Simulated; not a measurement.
**Geometry relaxation of H2**

H2, computed with RKS PBE0-D4/def2-TZVP.

Figures and captions count atoms from 1; the log counts them from 0 in places.

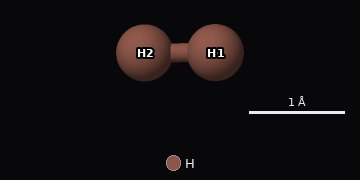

*The starting structure (ball-and-stick view, seen on its broad side; atoms are numbered from 1 in the order of the input).*

Bond lengths as drawn: H–H 0.75 Å.

**Input**
```yaml
crystal:
  periodic: [false, false, false]
  atoms:
    - {symbol: H, position_ang: [-2.954348, -0.967676, -0.876453]}
    - {symbol: H, position_ang: [-2.232900, -0.780549, -0.816210]}
basis:
  gaussian: {orbitals: def2-TZVP}
hamiltonian: {xc: pbe0, dispersion: d4}
relax: {f_tol: 0.005, max_steps: 200}
```

Launched with:
```bash
dft run in.yaml --threads 4 --pin off --events-out ev --progress --plain --max-ram 9574MiB
```

**Output**
```
Functional definition: PBE0
  name "PBE0"
  cite "Adamo & Barone, J. Chem. Phys. 110, 6158 (1999) doi:10.1063/1.478522"
  cite "Perdew, Burke & Ernzerhof, Phys. Rev. Lett. 77, 3865 (1996) doi:10.1103/PhysRevLett.77.3865"
  parent pbe
  parameter a = 0.25
  parameter kappa = 0.804
  parameter beta = 0.06672455060314922
  exchange = (1 - a)*pbe_x(kappa = kappa, mu = beta*pi^2/3) + a*exact_x
  correlation = pbe_c(beta = beta)
88 factors; their error is unknown
mean field evaluation 1: about -31.7047 eV, gradient 5.0e0 eV
mean field evaluation 2: about -31.7888 eV, gradient 7.3e-1 eV
mean field evaluation 4: about -31.7886 eV, gradient 6.0e-2 eV
mean field evaluation 8: about -31.7886 eV, gradient 1.7e-5 eV
mean field -31.78860409 eV, -1.1682096531 hartree, gradient 1.7e-5 eV, S^2 0.000000; 0 other end points of the search recorded, 0 dependent functions left out
the calculation of the forces begins
reference -31.78861996 eV, -1.1682102365 hartree; 1, 1 occupied and 11, 11 virtual orbitals, 88 factors
relax step   1: F+E_penalty+E_count = -31.79021118 eV  Δ(F+E_penalty+E_count) = +0.000e0 eV  max|allowed force component| = 5.668e-2 eV/Å  Δτ_max = 0.0000 Å  (15 SCF iters, accepted)
these checks for a lower state are left out or cut short: starts, cluster_reference, orbital_swaps, neighbouring_geometries, increment
88 factors; their error is unknown
mean field evaluation 16: about -31.7887 eV, gradient 6.9e-6 eV
mean field -31.78865272 eV, -1.1682114404 hartree, gradient 6.9e-6 eV, S^2 0.000000; 0 other end points of the search recorded, 0 dependent functions left out
the calculation of the forces begins
reference -31.78866858 eV, -1.1682120233 hartree; 1, 1 occupied and 11, 11 virtual orbitals, 88 factors
relax step   2: F+E_penalty+E_count = -31.79025927 eV  Δ(F+E_penalty+E_count) = -4.809e-5 eV  max|allowed force component| = 1.315e-3 eV/Å  Δτ_max = 0.0008 Å  (14 SCF iters, accepted)
88 factors; their error is unknown
mean field -31.78865272 eV, -1.1682114404 hartree, gradient 6.9e-6 eV, S^2 0.000000; 1 other end points of the search recorded, 0 dependent functions left out
the calculation of the forces begins
reference -31.78866858 eV, -1.1682120233 hartree; 1, 1 occupied and 11, 11 virtual orbitals, 88 factors
Total energy: -31.79027514 eV, -1.1682710630 hartree
Atom 0 at    -2.953577    -0.967476    -0.876389 Å, force     0.001315     0.000341     0.000110 eV/Å
Atom 1 at    -2.233671    -0.780749    -0.816274 Å, force    -0.001315    -0.000341    -0.000110 eV/Å
Dipole moment:    -0.000000    -0.000000    -0.000000 e Å
```

**Trajectory as extended XYZ (Å, eV, eV/Å), 2 frames, from step=1 to step=2**
```
2
Properties=species:S:1:pos:R:3:forces:R:3 step=1 energy=-31.79021
H    -2.9543   -0.9677   -0.8765    0.0567   0.0147   0.0047
H    -2.2329   -0.7805   -0.8162   -0.0567  -0.0147  -0.0047
2
Properties=species:S:1:pos:R:3:forces:R:3 step=2 energy=-31.79026
H    -2.9536   -0.9675   -0.8764    0.0013   0.0003   0.0001
H    -2.2337   -0.7807   -0.8163   -0.0013  -0.0003  -0.0001
```

**Key numbers**

| quantity | value |
| --- | --- |
| outcome | converged |
| total energy | −31.7903 eV |
| mean-field energy | −31.7887 eV |
| dispersion energy | −0.0016 eV |
| SCF solution under orbital rotations | stable |
| largest force (length of the vector) at the end | 0.001 eV/Å |
| dipole moment | 0.00 D |
| hardware | 4 threads of AMD EPYC, 136 GiB of memory available, shared host |
| peak memory | 0.43 GiB |

Cost: the PBE0-D4/def2-TZVP relaxation behind this (2 atoms in its input) took 0.1 s of wall time on 4 threads of AMD EPYC 9R45. The machine was shared with other jobs. The program was a development build.
